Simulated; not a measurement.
## Field-gradient calculation, with input and output: AlH$_{3}$

AlH$_{3}$ (Pnnm, 24 atoms in the cell), computed with DFT, PBE, plane-wave PAW, default files, scalar-relativistic, no spin polarisation.

The structure derives from an entry of the Crystallography Open Database. Figures and captions count atoms from 1; the log counts them from 0 in places.

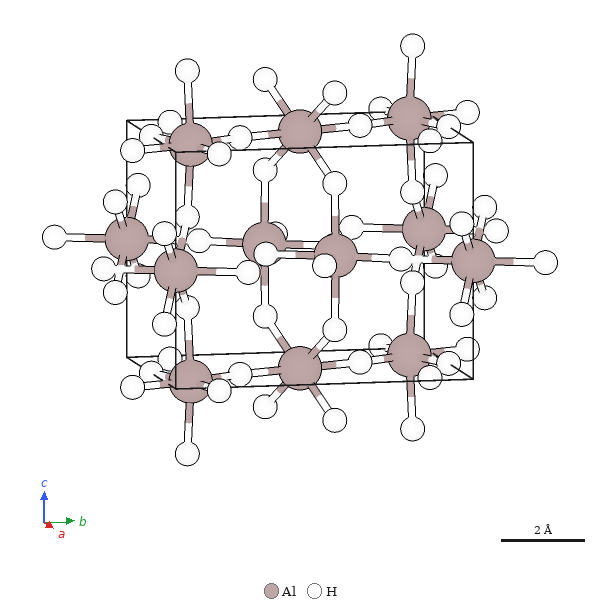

Fig. 1: The input geometry (ball-and-stick view of the cell of the calculation, seen slightly off an axis; bonded neighbours outside the cell are drawn too). Near neighbours in the crystal (not all of them lie inside the picture): Al has 6 H at 1.66 to 1.79 Å; H has 2 Al at 1.66 to 1.79 Å.

Input file
```yaml
crystal:
  lattice:
    - [5.38062, 0.0, 0.0]
    - [0.0, 7.35553, 0.0]
    - [0.0, 0.0, 5.77509]
  atoms:
    - { symbol: Al, position: [0.0, 0.0, 0.5] }
    - { symbol: Al, position: [0.5, 0.5, 0.0] }
    - { symbol: Al, position: [0.78742, 0.08486, 0.0] }
    - { symbol: Al, position: [0.21258, 0.91514, 0.0] }
    - { symbol: Al, position: [0.28742, 0.41514, 0.5] }
    - { symbol: Al, position: [0.71258, 0.58486, 0.5] }
    - { symbol: H, position: [0.0, 0.5, 0.5] }
    - { symbol: H, position: [0.5, 0.0, 0.0] }
    - { symbol: H, position: [0.7622, 0.0777, 0.3088] }
    - { symbol: H, position: [0.2378, 0.9223, 0.3088] }
    - { symbol: H, position: [0.2622, 0.4223, 0.1912] }
    - { symbol: H, position: [0.7378, 0.5777, 0.1912] }
    - { symbol: H, position: [0.2378, 0.9223, 0.6912] }
    - { symbol: H, position: [0.7622, 0.0777, 0.6912] }
    - { symbol: H, position: [0.7378, 0.5777, 0.8088] }
    - { symbol: H, position: [0.2622, 0.4223, 0.8088] }
    - { symbol: H, position: [0.0936, 0.1302, 0.0] }
    - { symbol: H, position: [0.9064, 0.8698, 0.0] }
    - { symbol: H, position: [0.5936, 0.3698, 0.5] }
    - { symbol: H, position: [0.4064, 0.6302, 0.5] }
    - { symbol: H, position: [0.625, 0.2775, 0.0] }
    - { symbol: H, position: [0.375, 0.7225, 0.0] }
    - { symbol: H, position: [0.125, 0.2225, 0.5] }
    - { symbol: H, position: [0.875, 0.7775, 0.5] }
kpoints:
  mp_grid: { grid: [5, 4, 5] }
scf:
  occupations: { method: fermi_dirac, width: 0.01 }
hamiltonian:
  xc: pbe
  pseudopotentials: { kind: paw }
output:
  forces: true
  stress: true
  populations: true
  efg:
    quadrupole_moments_barn: { Al: 0.1466, H: 0.00285783 }
    contact_densities: true
```

Run on 4 threads of Arm Neoverse N1, 54 GiB of memory available, shared host.

Launched with:
```bash
dft run input.yaml --threads 4 --pin off --max-ram 8192MiB --backend cpu --events-out ev --progress --plain --runs-dir out
```

Output
```
Engine: dft, aarch64-unknown-linux-gnu
Pseudopotentials: kind: paw
Pseudopotential: Al, paw, valence charge 3, recommended cutoff 420 eV (normal), Al.paw
Pseudopotential: H, paw, valence charge 1, recommended cutoff 420 eV (normal), H.paw
Functional definition: PBE
  parameter kappa = 0.804
  parameter beta = 0.06672455060314922
  exchange = pbe_x(kappa = kappa, mu = beta*pi^2/3)
  correlation = pbe_c(beta = beta)
Crystal: 24 atoms, lattice volume = 228.563 Å³
Basis set: ecut = 420 eV, 4455 PW (Γ), exchange–correlation on 72×100×80 points (8 copies of the dense FFT grid, shifted against one another)
Bands: 42, of which v1, the nominal top of the filled ones, is band 18 counted from 1 (17 counted from 0)
Symmetry: 8 space group operations
Space group: Pnnm (ITA 58), of the structure as read, at distance tolerance 6.1e-5 Å
k-points: 27 of 100
Non-local potential: Al, projectors of the file, l = 0: 2, l = 1: 2, l = 2: 1
Non-local potential: H, projectors of the file, l = 0: 2, l = 1: 1
PAW form: soft (Blöchl's): semilocal exchange-correlation on the pseudo side does not see the compensation charge
PAW one-centre angular grid: Al, 110 points (default); XC on 64 Gauss nodes
PAW one-centre angular grid: H, 110 points (default); XC on 64 Gauss nodes
Initial density: superposition of atomic densities (neutral atoms: chi_scale 0, normalization atom), corrected by the library's trained network
Initial wavefunctions: pseudopotential atomic-orbital guess
Functional: x = pbe(κ = 0.804, μ = 0.2195149727645171), c = pbe(β = 0.06672455060314922)
SCF iter   1: F=—  HF=-3509.829590 eV  |F-HF|=—  |Δ(HF+E_count)|=         —  Δρ=3.93e-3  dr2=5.98e-2  ethr=1.77e-3  ⟨swp⟩=6.1  Hψ=5896  notcnv=0  defer=234
preconditioner: auto → Resta (q_TF=auto, 2.005 Å⁻¹)  ε∞=2.8  [insulator: Δε(μ)=3.233 eV  Ē_g=10.988 eV  σ=0.010 eV  W_gap=1.00  n_scr=28 (ndim 8)  ℏωp=14.7 eV  f_vac=0.000  D(μ)=0.00/eV (n_scr^D=0)  ε∞_Penn≈2.8]
SCF iter   2: F=—  HF=-3509.813084 eV  |F-HF|=—  |Δ(HF+E_count)|=   1.65e-2  Δρ=1.62e-3  dr2=1.04e-2  ethr=1.66e-4  ⟨swp⟩=2.0  Hψ=1509  notcnv=0  defer=477
SCF iter   3: F=—  HF=-3509.810970 eV  |F-HF|=—  |Δ(HF+E_count)|=   2.11e-3  Δρ=4.26e-4  dr2=3.58e-4  ethr=2.89e-5  ⟨swp⟩=2.2  Hψ=1181  notcnv=0  defer=483
SCF iter   4: F=—  HF=-3509.811165 eV  |F-HF|=—  |Δ(HF+E_count)|=   1.95e-4  Δρ=6.46e-5  dr2=1.35e-5  ethr=9.95e-7  ⟨swp⟩=2.1  Hψ=1204  notcnv=0  defer=483
SCF iter   5: F=—  HF=-3509.811253 eV  |F-HF|=—  |Δ(HF+E_count)|=   8.76e-5  Δρ=1.56e-5  dr2=7.85e-7  ethr=3.76e-8  ⟨swp⟩=2.0  Hψ=1137  notcnv=0  defer=483
SCF iter   6: F=-3509.811254 eV  HF=-3509.811254 eV  |F-HF|=5.89e-8  |Δ(HF+E_count)|=   1.51e-6  Δρ=3.36e-6  dr2=3.61e-8  ethr=2.78e-10  ⟨swp⟩=14.0  Hψ=7576  notcnv=0
SCF 1 converged in 6 iterations: F = -3509.811254 eV  dr2 = 3.61e-8
  greatest PAW one-centre occupation: 0.391 electrons in one spin orbital (limit 2), on the Al atom at site 5 (counted from 0), in its partial waves of l = 0
```

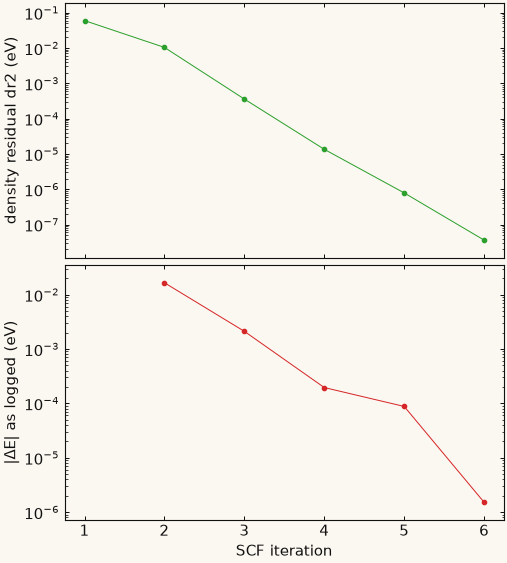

Fig. 2: Convergence of the self-consistent field: density residual dr2 and size of the energy change against the SCF iteration. The residual falls at every step.

```
SCF converged after 6 iterations
Free energy (F): -3509.811254 eV
Harris-Foulkes:  -3509.811254 eV  (|F-HF|=5.89e-8)
Internal energy: -3509.811254 eV  (E = F + TS)
E sigma→0 (E₀):  -3509.811254 eV
Fermi energy:    2.255212 eV
--- Per-component energies (eV) ---
  E_band       = -101.210312
  E_kinetic    = 395.721943
  E_local      = -372.337035  (includes V_loc(G=0)·N_el)
  E_nonlocal   = 84.698654
  E_hartree    = 105.141674
  E_xc         = -402.768543
  E_vxc        = -385.926649  (∫ρ·V_xc dr)
  E_paw        = -2813.433813  (= ΣΔE_a)
  E_vpaw       = -33.627120  (= ΣTr[D̂ρ^β])
  E_aug_tail   = -0.023013  (compensation charges beyond the density's cutoff)
  E_ewald      = -506.811121
  E_smearing   = -0.000000  (= −TS)
  E_closure    = -0.000000  (closes the sum)
  Σ components = -3509.811254   (vs F -3509.811254, Δ=0.00e0)
--- Forces (eV/Å), atoms counted from 1 ---
  atom   1  Al     0.00000000     0.00000000     0.00000000
  atom   2  Al     0.00000000    -0.00000000     0.00000000
  atom   3  Al    -0.59185896    -0.06185600     0.00000000
  atom   4  Al     0.59185896     0.06185600     0.00000000
  atom   5  Al    -0.59185896     0.06185600     0.00000000
  atom   6  Al     0.59185896    -0.06185600     0.00000000
  atom   7  H      0.00000000     0.00000000     0.00000000
  atom   8  H      0.00000000    -0.00000000     0.00000000
  atom   9  H      0.58568682    -0.16979695    -0.24885152
  atom  10  H     -0.58568682     0.16979695    -0.24885152
  atom  11  H      0.58568682     0.16979695     0.24885152
  atom  12  H     -0.58568682    -0.16979695     0.24885152
  atom  13  H     -0.58568682     0.16979695     0.24885152
  atom  14  H      0.58568682    -0.16979695     0.24885152
  atom  15  H     -0.58568682    -0.16979695    -0.24885152
  atom  16  H      0.58568682     0.16979695    -0.24885152
  atom  17  H      0.06284574     0.75192353     0.00000000
  atom  18  H     -0.06284574    -0.75192353     0.00000000
  atom  19  H      0.06284574    -0.75192353     0.00000000
  atom  20  H     -0.06284574     0.75192353     0.00000000
  atom  21  H      0.10070967     0.74427426     0.00000000
  atom  22  H     -0.10070967    -0.74427426     0.00000000
  atom  23  H      0.10070967    -0.74427426     0.00000000
  atom  24  H     -0.10070967     0.74427426     0.00000000
  max |Σ_I F_I| component: 1.11e-16 eV/Å
--- Stress (GPa, compression-positive) ---
       -1.111378       0.000000       0.000000
        0.000000       4.157717       0.000000
        0.000000       0.000000      -2.488754
  P = ⅓ Tr σ = 0.1859 GPa (1.859 kbar)
--- PAW observables at the nuclei: V_zz in 10²¹ V/m², potentials from the cell's mean, atoms counted from 1 ---
  atom   1  Al V_zz =    -0.676156   η = 0.6468   by run symmetry: allowed   C_q = -2.3968 MHz
            electrostatic potential = -1222.120586 V   contact ρ = 10081.426683 e/Å³
  atom   2  Al V_zz =    -0.676156   η = 0.6468   by run symmetry: allowed   C_q = -2.3968 MHz
            electrostatic potential = -1222.120586 V   contact ρ = 10081.426683 e/Å³
  atom   3  Al V_zz =    -1.666013   η = 0.7507   by run symmetry: allowed   C_q = -5.9056 MHz
            electrostatic potential = -1222.783919 V   contact ρ = 10081.266920 e/Å³
  atom   4  Al V_zz =    -1.666013   η = 0.7507   by run symmetry: allowed   C_q = -5.9056 MHz
            electrostatic potential = -1222.783919 V   contact ρ = 10081.266920 e/Å³
  atom   5  Al V_zz =    -1.666013   η = 0.7507   by run symmetry: allowed   C_q = -5.9056 MHz
            electrostatic potential = -1222.783919 V   contact ρ = 10081.266920 e/Å³
  atom   6  Al V_zz =    -1.666013   η = 0.7507   by run symmetry: allowed   C_q = -5.9056 MHz
            electrostatic potential = -1222.783919 V   contact ρ = 10081.266920 e/Å³
  atom   7  H  V_zz =    +1.768823   η = 0.0009   by run symmetry: allowed   C_q = +0.1222 MHz
            electrostatic potential = -38.467988 V   contact ρ = 3.242659 e/Å³
  atom   8  H  V_zz =    +1.768823   η = 0.0009   by run symmetry: allowed   C_q = +0.1222 MHz
            electrostatic potential = -38.467988 V   contact ρ = 3.242659 e/Å³
  atom   9  H  V_zz =    +0.841073   η = 0.3340   by run symmetry: allowed   C_q = +0.0581 MHz
            electrostatic potential = -37.799951 V   contact ρ = 2.943607 e/Å³
  atom  10  H  V_zz =    +0.841073   η = 0.3340   by run symmetry: allowed   C_q = +0.0581 MHz
            electrostatic potential = -37.799951 V   contact ρ = 2.943607 e/Å³
  atom  11  H  V_zz =    +0.841073   η = 0.3340   by run symmetry: allowed   C_q = +0.0581 MHz
            electrostatic potential = -37.799951 V   contact ρ = 2.943607 e/Å³
  atom  12  H  V_zz =    +0.841073   η = 0.3340   by run symmetry: allowed   C_q = +0.0581 MHz
            electrostatic potential = -37.799951 V   contact ρ = 2.943607 e/Å³
  atom  13  H  V_zz =    +0.841073   η = 0.3340   by run symmetry: allowed   C_q = +0.0581 MHz
            electrostatic potential = -37.799951 V   contact ρ = 2.943607 e/Å³
  atom  14  H  V_zz =    +0.841073   η = 0.3340   by run symmetry: allowed   C_q = +0.0581 MHz
            electrostatic potential = -37.799951 V   contact ρ = 2.943607 e/Å³
  atom  15  H  V_zz =    +0.841073   η = 0.3340   by run symmetry: allowed   C_q = +0.0581 MHz
            electrostatic potential = -37.799951 V   contact ρ = 2.943607 e/Å³
  atom  16  H  V_zz =    +0.841073   η = 0.3340   by run symmetry: allowed   C_q = +0.0581 MHz
            electrostatic potential = -37.799951 V   contact ρ = 2.943607 e/Å³
  atom  17  H  V_zz =    -0.735283   η = 0.9035   by run symmetry: allowed   C_q = -0.0508 MHz
            electrostatic potential = -37.993175 V   contact ρ = 3.128142 e/Å³
  atom  18  H  V_zz =    -0.735283   η = 0.9035   by run symmetry: allowed   C_q = -0.0508 MHz
            electrostatic potential = -37.993175 V   contact ρ = 3.128142 e/Å³
  atom  19  H  V_zz =    -0.735283   η = 0.9035   by run symmetry: allowed   C_q = -0.0508 MHz
            electrostatic potential = -37.993175 V   contact ρ = 3.128142 e/Å³
  atom  20  H  V_zz =    -0.735283   η = 0.9035   by run symmetry: allowed   C_q = -0.0508 MHz
            electrostatic potential = -37.993175 V   contact ρ = 3.128142 e/Å³
  atom  21  H  V_zz =    +1.514546   η = 0.0056   by run symmetry: allowed   C_q = +0.1047 MHz
            electrostatic potential = -38.117591 V   contact ρ = 3.131398 e/Å³
  atom  22  H  V_zz =    +1.514546   η = 0.0056   by run symmetry: allowed   C_q = +0.1047 MHz
            electrostatic potential = -38.117591 V   contact ρ = 3.131398 e/Å³
  atom  23  H  V_zz =    +1.514546   η = 0.0056   by run symmetry: allowed   C_q = +0.1047 MHz
            electrostatic potential = -38.117591 V   contact ρ = 3.131398 e/Å³
  atom  24  H  V_zz =    +1.514546   η = 0.0056   by run symmetry: allowed   C_q = +0.1047 MHz
            electrostatic potential = -38.117591 V   contact ρ = 3.131398 e/Å³
--- Band table (eV; the first three rows and the last of 27) ---
  k-point 0: bands = ["-8.1218", "-6.9385", "-4.7760", "-4.6204", "-3.9939", "-3.4585", "-3.1375", "-3.0970", "-2.4978", "-2.4588", "-2.1323", "-2.1113", "-1.1691", "-0.7771", "-0.7364", "-0.7096", "-0.4180", "0.1366", "4.0129", "4.2153", "4.6067", "5.4208", "5.6457", "5.8327", "6.6470", "6.8243", "7.0914", "7.8530", "8.3654", "8.7959", "8.8664", "8.8868", "9.0811", "9.6894", "9.7687", "10.1358", "10.3095", "10.5777", "10.7282", "11.3474", "11.4105", "11.9846"]
  k-point 1: bands = ["-7.9768", "-6.8858", "-5.3193", "-4.4941", "-4.1778", "-3.8976", "-3.2522", "-2.8048", "-2.4727", "-2.1152", "-2.0808", "-1.4694", "-1.4506", "-1.1632", "-0.6434", "-0.4096", "-0.2830", "0.1220", "4.2745", "4.4049", "4.4909", "5.0001", "5.8084", "6.2405", "6.9562", "6.9794", "7.0625", "7.8047", "7.9514", "8.0845", "8.4915", "8.8011", "9.0835", "9.2616", "9.7329", "9.9917", "10.3262", "10.7151", "10.7154", "10.9400", "11.1796", "11.5636"]
  k-point 2: bands = ["-7.5661", "-7.0410", "-5.6407", "-5.1049", "-4.1494", "-3.8101", "-3.1230", "-2.9513", "-2.8417", "-2.4800", "-1.5782", "-1.2926", "-0.8363", "-0.6720", "-0.5017", "-0.3980", "-0.2950", "0.0025", "4.0581", "4.3978", "5.3718", "5.3728", "5.5052", "6.0707", "6.6157", "7.0276", "7.1541", "7.2162", "7.9005", "8.0964", "8.2747", "8.6178", "9.1697", "9.4303", "9.4764", "9.8396", "10.0889", "10.1375", "10.1739", "10.2702", "11.4518", "12.2531"]
  k-point 26: bands = ["-6.7267", "-6.7267", "-5.5772", "-5.5772", "-5.2131", "-5.2131", "-3.2240", "-3.2240", "-2.0038", "-2.0038", "-1.6887", "-1.6887", "-0.6635", "-0.6635", "-0.2502", "-0.2502", "0.4478", "0.4478", "4.5471", "4.5471", "5.7111", "5.7111", "5.9286", "5.9286", "6.7221", "6.7221", "7.2099", "7.2099", "7.4995", "7.4995", "8.1414", "8.1414", "9.0558", "9.0558", "9.8042", "9.8042", "10.3466", "10.3466", "11.1454", "11.1454", "11.5034", "11.5034"]
--- Löwdin populations: 24 sites ---
  site symbol       q [e]
     0     Al      2.3026
     1     Al      2.3026
     2     Al      2.2986
     3     Al      2.2986
     4     Al      2.2986
     5     Al      2.2986
     6      H      1.2646
     7      H      1.2646
     8      H      1.1855
     9      H      1.1855
    10      H      1.1855
    11      H      1.1855
    12      H      1.1855
    13      H      1.1855
    14      H      1.1855
    15      H      1.1855
    16      H      1.1912
    17      H      1.1912
    18      H      1.1912
    19      H      1.1912
    20      H      1.2470
    21      H      1.2470
    22      H      1.2470
    23      H      1.2470
  spilling = 0.012068 (of n_electrons = 36.000000)
```

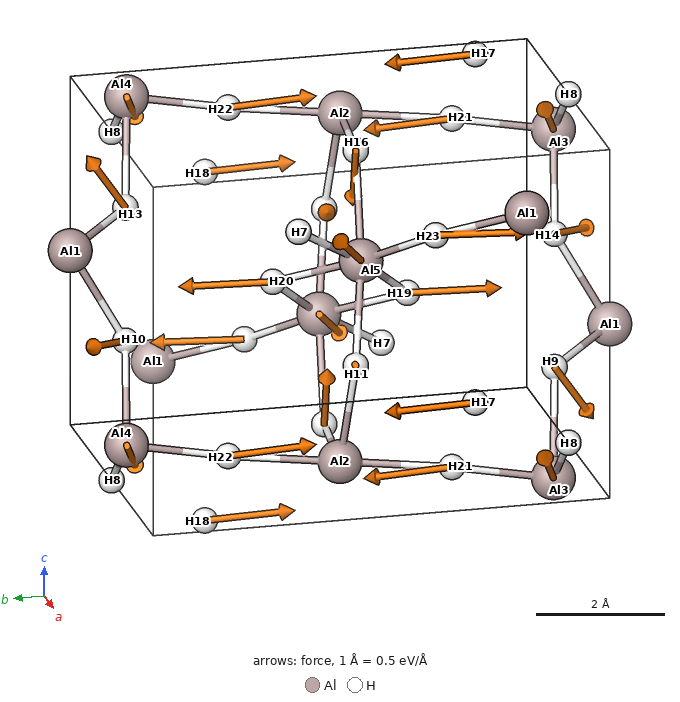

Fig. 3: Forces on the atoms as orange arrows (ball-and-stick view of the cell of the calculation, seen at an oblique angle; atoms are numbered from 1 in the order of the input). The largest act on H17, H18, H19, H20, H21, H22 and 2 more (0.75 eV/Å); H9, H10, H11, H12, H13, H14 and 2 more (0.66 eV/Å); Al3, Al4, Al5, Al6 (0.60 eV/Å). The geometry is not a stationary point of this energy.

Summary

| quantity | value |
| --- | --- |
| outcome | converged |
| space group (tolerance 0.01 Å) | Pnnm (58) |
| electrons treated | 36 |
| free energy | −3509.8113 eV |
| Fermi energy | 2.255 eV |
| gap on the k-point mesh | 3.18 eV |
| pressure | 0.19 GPa |
| field gradient V_zz (10²¹ V/m²) | Al −0.68, Al −0.68, Al −1.67, Al −1.67, Al −1.67, Al −1.67, H 1.77, H 1.77 (the first 8 of 24 sites) |
| largest force (length of the vector) | 0.755 eV/Å |
| wall time | 10 s (CPU time 38 s) |
| peak memory | 0.66 GiB |
